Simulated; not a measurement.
# K3MoS: a trial structure relaxed

Aim: relax a trial structure of K3MoS and see where it ends.

Method: DFT PBE, scalar-relativistic, plane waves, PAW.

3 further runs of the same task are left out: 2 that didn't finish, 1 set aside as unsound or not needed.

### Step 1. Starting point

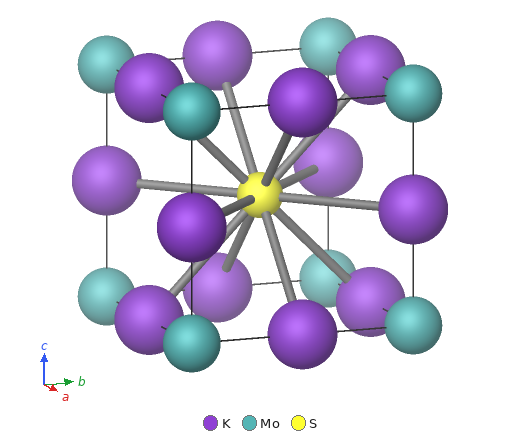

The starting structure, seen slightly off an axis (potassium purple, molybdenum teal, sulfur yellow). Atoms on the faces are drawn again on the opposite ones.

As a file:

```
CELL_PARAMETERS angstrom
5.07956 0.00000 0.00000
0.00000 5.07956 0.00000
0.00000 0.00000 5.07956
ATOMIC_POSITIONS crystal
K 0.00000 0.50000 0.00000
K 0.00000 0.00000 0.50000
K 0.50000 0.00000 0.00000
Mo 0.00000 0.00000 0.00000
S 0.50000 0.50000 0.50000
```

A structure generator made this guess: species swapped into a database cell of BaPbO3 (Pm-3m, No. 221), with S on the Ba sites, Mo on the Pb sites and K on the O sites. The dimensions are guesses.

### Step 2. A first look at the guess

File input.yaml:

```yaml
crystal:
  lattice:
    - [5.07956446, 0.0, 0.0]
    - [0.0, 5.07956446, 0.0]
    - [0.0, 0.0, 5.07956446]
  atoms:
    - { symbol: K, position: [0.0, 0.5, 0.0] }
    - { symbol: K, position: [0.0, 0.0, 0.5] }
    - { symbol: K, position: [0.5, 0.0, 0.0] }
    - { symbol: Mo, position: [0.0, 0.0, 0.0], spin: 1.0 }
    - { symbol: S, position: [0.5, 0.5, 0.5] }
basis:
  ecutwfc: 420
kpoints:
  mp_grid: { grid: [4, 4, 4] }
hamiltonian:
  xc: pbe
scf:
  occupations: { method: gaussian, width: 0.1 }
  lower_state_search: "off"
output:
  forces: true
  stress: true
  eigenvalues: true
  populations: true
magnetization:
  spin_polarized: true
```

Started as:

```
$ dft run input.yaml --threads 1 --pin off --max-ram 2048MiB --backend cpu --events-out ev --progress --plain --runs-dir out
```

Output, cut to the lines that bear on the results:

```text
[...]
SCF converged after 20 iterations
Magnetization: 0.0000 μB (23.5000 up, 23.5000 down)
Absolute magnetization: 0.0000 μB (∫|ρ↑−ρ↓|, with the PAW one-centre terms)
Spin contamination: 0.0000 ħ² per cell (⟨S²⟩ above its minimum at these occupations)
Per-site moments (μB) at R_I (Å): [(-3.729418311718005e-8, 1.047660169875), (-3.729418323289028e-8, 1.047660169875), (-3.729418322867702e-8, 1.047660169875), (6.1616254228949e-6, 1.047660169875), (1.544316940717889e-6, 1.4816152209953257)]
Free energy (F): -10463.581958 eV
[...]
E sigma→0 (E₀):  -10463.574915 eV
Entropy (-TS):   -0.014088 eV (-2.818 meV/atom)
Fermi energy:    6.921827 eV
[...]
  atom   2  K      0.00000000     0.00000000     0.00000000
  atom   3  K      0.00000000    -0.00000000    -0.00000000
  atom   4  Mo    -0.00000000     0.00000000     0.00000000
  atom   5  S      0.00000000    -0.00000000     0.00000000
[...]
--- Stress (GPa, compression-positive) ---
        3.808167       0.000000       0.000000
        0.000000       3.808167       0.000000
        0.000000       0.000000       3.808167
  P = ⅓ Tr σ = 3.8082 GPa (38.082 kbar)
--- Band table (eV; the first three rows and the last of 20) ---
[...]
--- Löwdin populations: 5 sites ---
  site symbol       q [e]    m [muB]
     0      K      8.1866    -0.0000
     1      K      8.1866    -0.0000
     2      K      8.1866    -0.0000
     3     Mo     14.8567     0.0000
     4      S      6.9872     0.0000
  spilling = 0.012688 (of n_electrons = 47.000000)
```

Wall time 10 s (1 thread of Arm Neoverse V2, shared host); peak memory 0.39 GiB.

Site by site:

| atom | Löwdin electrons |
| --- | --- |
| K1 | 8.19 |
| K2 | 8.19 |
| K3 | 8.19 |
| Mo4 | 14.86 |
| S5 | 6.99 |

The Löwdin counts miss 0.60 of the 47 electrons, which the atomic orbitals do not span, so they are no charges.

Read-out: pressure 3.8 GPa, largest force 0.00 eV/Å, gap on this mesh none (metal). The relaxation goes to the converged mesh at once.

(Part 1 of 3 ends here.)
